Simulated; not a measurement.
## Single-point calculation of ZrS2

The run: single-point calculation of ZrS2 (C2/m, 6 atoms in the cell). Method and program: DFT PBE+D3(BJ), scalar-relativistic, plane waves, PAW, PAW set soft_1, no spin polarisation.

The structure derives from an entry of the Crystallography Open Database. Figures and captions count atoms from 1; the log counts them from 0 in places.

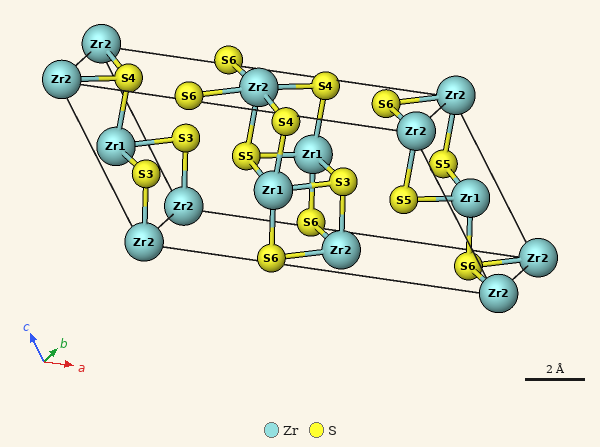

The input geometry (ball-and-stick view of the cell 2 times as large as that of the calculation, set on its symmetry axes, seen at an oblique angle; atoms are numbered from 1 in the order of the input).

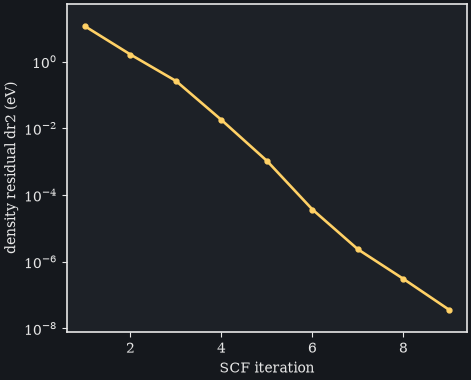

Convergence of the self-consistent field: density residual dr2 against the SCF iteration. The residual falls at every step.

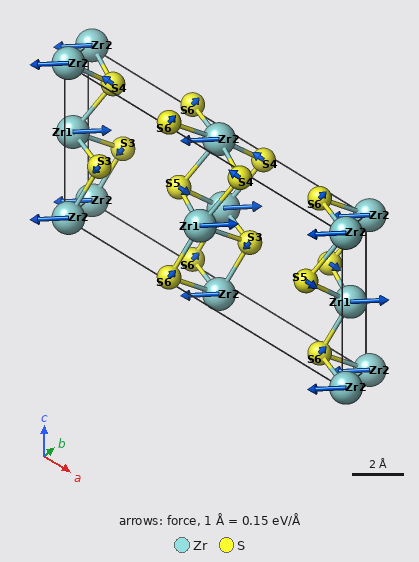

Forces on the atoms as blue arrows (ball-and-stick view of the cell 2 times as large as that of the calculation, set on its symmetry axes, seen slightly off an axis; atoms are numbered from 1 in the order of the input). The largest act on Zr1, Zr2 (0.24 eV/Å); S4, S5 (0.09 eV/Å). The geometry is not a stationary point of this energy.

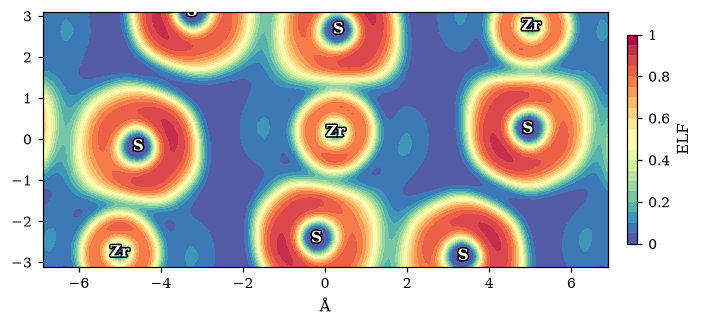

Electron localisation function on the (010) plane of the conventional cell. Atoms in the plane: Zr and S. Zr–S (2.51 Å): the ELF is about 0.40 at the midpoint. The strong features right at Zr lie inside the PAW spheres (semicore, d or f shells) and say nothing about bonding. Core electrons are frozen (PAW), so the fields are smoothed inside the atomic spheres.

The input that produced these results follows, with the program's output.

## Input file
```yaml
crystal:
  lattice:
    - [-3.6357706482, 0.0, 0.0]
    - [0.0, 6.2973394873, 0.0]
    - [1.8178853241, -3.1486697437, -5.7218809119]
  atoms:
    - { symbol: Zr, position: [0.5131062791, 0.5107781322, 0.0262125582] }
    - { symbol: Zr, position: [-0.0131062791, -0.0107781322, -0.0262125582] }
    - { symbol: S, position: [0.8756587783, 0.2206672602, 0.7513175567] }
    - { symbol: S, position: [0.3691091402, 0.690767325, 0.7382182803] }
    - { symbol: S, position: [0.1308908598, 0.809232675, 0.2617817197] }
    - { symbol: S, position: [0.6243412217, 0.2793327398, 0.2486824433] }
basis:
  ecutwfc: 420
kpoints:
  mp_grid: { grid: [8, 8, 8] }
hamiltonian:
  xc: pbe
  pseudopotentials: { kind: paw, paw: { folder: soft_1 } }
  dispersion: d3bj
scf:
  occupations: { method: gaussian, width: 0.05 }
output:
  forces: true
  stress: true
  eigenvalues: true
  write_density: true
  write_potential: true
  elf: true
  volumetric_format: npy
```

Run as:
```bash
dft run input.yaml --threads 2 --pin off --max-ram 4096MiB --backend cpu --events-out ev --progress --plain --runs-dir out
```

## Output
```
Engine: dft, aarch64-unknown-linux-gnu
Pseudopotentials: kind: paw
Pseudopotential: Zr, paw, valence charge 12, recommended cutoff 420 eV (normal), [file]
Pseudopotential: S, paw, valence charge 6, recommended cutoff 420 eV (normal), [file]
Functional definition: PBE
  parameter kappa = 0.804
  parameter beta = 0.06672455060314922
  exchange = pbe_x(kappa = kappa, mu = beta*pi^2/3)
  correlation = pbe_c(beta = beta)
Crystal: 6 atoms, lattice volume = 131.006 Å³
Basis set: ecut = 420 eV, 2531 PW (Γ), exchange–correlation on 50×90×96 points (8 copies of the dense FFT grid, shifted against one another)
Bands: 30, of which v1, the nominal top of the filled ones, is band 24 counted from 1 (23 counted from 0)
Symmetry: 4 space group operations
Space group: C2/m (ITA 12), of the structure as read, at distance tolerance 5.1e-5 Å
k-points: 150 of 512
Non-local potential: Zr, projectors of the file, l = 0: 3, l = 1: 2, l = 2: 2, l = 3: 1
Non-local potential: S, projectors of the file, l = 0: 2, l = 1: 2, l = 2: 1
PAW form: soft (Blöchl's): semilocal exchange-correlation on the pseudo side does not see the compensation charge
PAW one-centre angular grid: Zr, 590 points (default); XC on 64 Gauss nodes
PAW one-centre angular grid: S, 110 points (default); XC on 64 Gauss nodes
Initial density: superposition of atomic densities (chi_scale 0.1, normalization cell, long waves kept (reshape's long-wave potential 0.05 eV rms))
Initial wavefunctions: pseudopotential atomic-orbital guess
Functional: x = pbe(κ = 0.804, μ = 0.2195149727645171), c = pbe(β = 0.06672455060314922)
SCF iter   1: F=—  HF=-11989.724960 eV  |F-HF|=—  |Δ(HF+E_count)|=         —  Δρ=5.04e-2  dr2=1.14e1  ethr=3.10e-3  ⟨swp⟩=7.1  Hψ=23039  notcnv=0
preconditioner: auto → Resta (q_TF=auto, 2.308 Å⁻¹)  ε∞=8.3  [insulator: Δε(μ)=0.432 eV  Ē_g=6.805 eV  σ=0.050 eV  W_gap=1.00  n_scr=34 (ndim 8)  ℏωp=18.4 eV  f_vac=0.000  D(μ)=0.00/eV (n_scr^D=0)  ε∞_Penn≈8.3]
SCF iter   2: F=—  HF=-11987.750289 eV  |F-HF|=—  |Δ(HF+E_count)|=    1.97e0  Δρ=2.27e-2  dr2=1.62e0  ethr=3.10e-3  ⟨swp⟩=3.0  Hψ=8840  notcnv=0  defer=215
SCF iter   3: F=—  HF=-11987.372285 eV  |F-HF|=—  |Δ(HF+E_count)|=   3.78e-1  Δρ=9.18e-3  dr2=2.61e-1  ethr=3.10e-3  ⟨swp⟩=2.0  Hψ=6769  notcnv=0  defer=215
SCF iter   4: F=—  HF=-11987.336836 eV  |F-HF|=—  |Δ(HF+E_count)|=   3.54e-2  Δρ=3.23e-3  dr2=1.77e-2  ethr=5.44e-4  ⟨swp⟩=2.4  Hψ=6815  notcnv=0  defer=215
SCF iter   5: F=—  HF=-11987.342720 eV  |F-HF|=—  |Δ(HF+E_count)|=   5.88e-3  Δρ=6.52e-4  dr2=1.05e-3  ethr=3.69e-5  ⟨swp⟩=2.0  Hψ=6175  notcnv=0  defer=215
SCF iter   6: F=—  HF=-11987.343931 eV  |F-HF|=—  |Δ(HF+E_count)|=   1.21e-3  Δρ=1.58e-4  dr2=3.66e-5  ethr=2.19e-6  ⟨swp⟩=2.0  Hψ=6731  notcnv=0  defer=215
SCF iter   7: F=—  HF=-11987.343989 eV  |F-HF|=—  |Δ(HF+E_count)|=   5.82e-5  Δρ=3.67e-5  dr2=2.34e-6  ethr=7.62e-8  ⟨swp⟩=2.0  Hψ=6894  notcnv=0  defer=215
SCF iter   8: F=—  HF=-11987.343994 eV  |F-HF|=—  |Δ(HF+E_count)|=   4.62e-6  Δρ=1.28e-5  dr2=3.04e-7  ethr=4.89e-9  ⟨swp⟩=2.0  Hψ=6691  notcnv=0  defer=215
SCF iter   9: F=-11987.343994 eV  HF=-11987.343994 eV  |F-HF|=2.84e-9  |Δ(HF+E_count)|=   2.88e-7  Δρ=4.21e-6  dr2=3.64e-8  ethr=2.08e-10  ⟨swp⟩=18.3  Hψ=38101  notcnv=0
SCF 1 converged in 9 iterations: F = -11987.343994 eV  dr2 = 3.64e-8
  greatest PAW one-centre occupation: 0.997 electrons in one spin orbital (limit 2), on the Zr atom at site 1 (counted from 0), in its partial waves of l = 0
SCF converged after 9 iterations
Free energy (F): -11987.343994 eV
Harris-Foulkes:  -11987.343994 eV  (|F-HF|=2.84e-9)
Internal energy: -11987.343994 eV  (E = F + TS)
E sigma→0 (E₀):  -11987.343994 eV
Fermi energy:    8.112320 eV
--- Per-component energies (eV) ---
  E_band       = -304.786808
  E_kinetic    = 1055.332963
  E_local      = -2411.044824  (includes V_loc(G=0)·N_el)
  E_nonlocal   = 283.565087
  E_hartree    = 846.185151
  E_xc         = -667.178162
  E_vxc        = -699.030875  (∫ρ·V_xc dr)
  E_paw        = -8360.866835  (= ΣΔE_a)
  E_vpaw       = -225.979669  (= ΣTr[D̂ρ^β])
  E_aug_tail   = -0.000048  (compensation charges beyond the density's cutoff)
  E_ewald      = -2731.157870
  E_disp       = -2.179457  (pairwise vdW)
  E_smearing   = -0.000000  (= −TS)
  E_closure    = 0.000000  (closes the sum)
  Σ components = -11987.343994   (vs F -11987.343994, Δ=0.00e0)
--- Forces (eV/Å), atoms counted from 1 ---
  atom   1  Zr    -0.00000000     0.02415969     0.24205932
  atom   2  Zr     0.00000000    -0.02415969    -0.24205932
  atom   3  S      0.00000000    -0.04604353    -0.04296292
  atom   4  S      0.00000000     0.04534703    -0.07282234
  atom   5  S     -0.00000000    -0.04534703     0.07282234
  atom   6  S     -0.00000000     0.04604353     0.04296292
  max |Σ_I F_I| component: 0.00e0 eV/Å
--- Stress (GPa, compression-positive) ---
       -0.183047      -0.000000      -0.000000
       -0.000000      -0.071238      -0.028096
       -0.000000      -0.028096      -0.362097
  P = ⅓ Tr σ = -0.2055 GPa (-2.055 kbar)
--- Band table (eV; the first three rows and the last of 150) ---
  k-point 0: bands = ["-41.3211", "-41.3005", "-19.5105", "-19.3940", "-19.3343", "-19.2939", "-19.2354", "-19.2341", "-5.2329", "-4.2212", "-3.6300", "-3.5361", "3.0062", "3.0241", "4.1734", "4.8392", "4.8552", "4.9417", "5.3155", "6.7027", "6.8850", "7.5038", "7.5131", "7.7278", "8.4969", "9.2205", "9.2333", "9.8827", "11.0143", "11.3475"]
  k-point 1: bands = ["-41.3211", "-41.3005", "-19.5105", "-19.3942", "-19.3342", "-19.2940", "-19.2354", "-19.2341", "-5.1936", "-4.2060", "-3.6967", "-3.5571", "3.0400", "3.1496", "4.2190", "4.8475", "4.8577", "4.9697", "5.3203", "6.6508", "6.7065", "7.4267", "7.4735", "7.4925", "8.5479", "9.2148", "9.2240", "9.9877", "11.0165", "11.3454"]
  k-point 2: bands = ["-41.3211", "-41.3005", "-19.5106", "-19.3946", "-19.3340", "-19.2940", "-19.2354", "-19.2340", "-5.0836", "-4.1650", "-3.8705", "-3.6121", "3.0998", "3.5128", "4.3768", "4.8649", "4.8684", "5.0440", "5.3273", "6.2823", "6.5204", "6.7752", "7.4017", "7.4100", "8.6334", "9.2009", "9.2015", "10.1526", "11.0211", "11.3406"]
  k-point 149: bands = ["-41.3000", "-41.3000", "-19.5151", "-19.5150", "-19.3322", "-19.3318", "-19.2956", "-19.2956", "-4.1803", "-4.1766", "-3.6368", "-3.6230", "3.0563", "3.1302", "4.2930", "4.4447", "4.9720", "5.0160", "5.2914", "5.3875", "6.2801", "6.3248", "6.5316", "6.5667", "8.5582", "8.6835", "10.9759", "10.9813", "11.2386", "11.2640"]
```

## Summary

| quantity | value |
| --- | --- |
| outcome | converged |
| space group (tolerance 0.01 Å) | C2/m (12) |
| electrons treated | 48 |
| free energy | −11987.3440 eV |
| Fermi energy | 8.112 eV |
| gap on the k-point mesh | 0.77 eV |
| pressure | −0.21 GPa |
| largest force (length of the vector) | 0.243 eV/Å |
| hardware | 2 threads of Arm Neoverse N1, 98 GiB of memory available, shared host |
| wall time | 43 s (CPU time 84 s) |
| peak memory | 0.66 GiB |
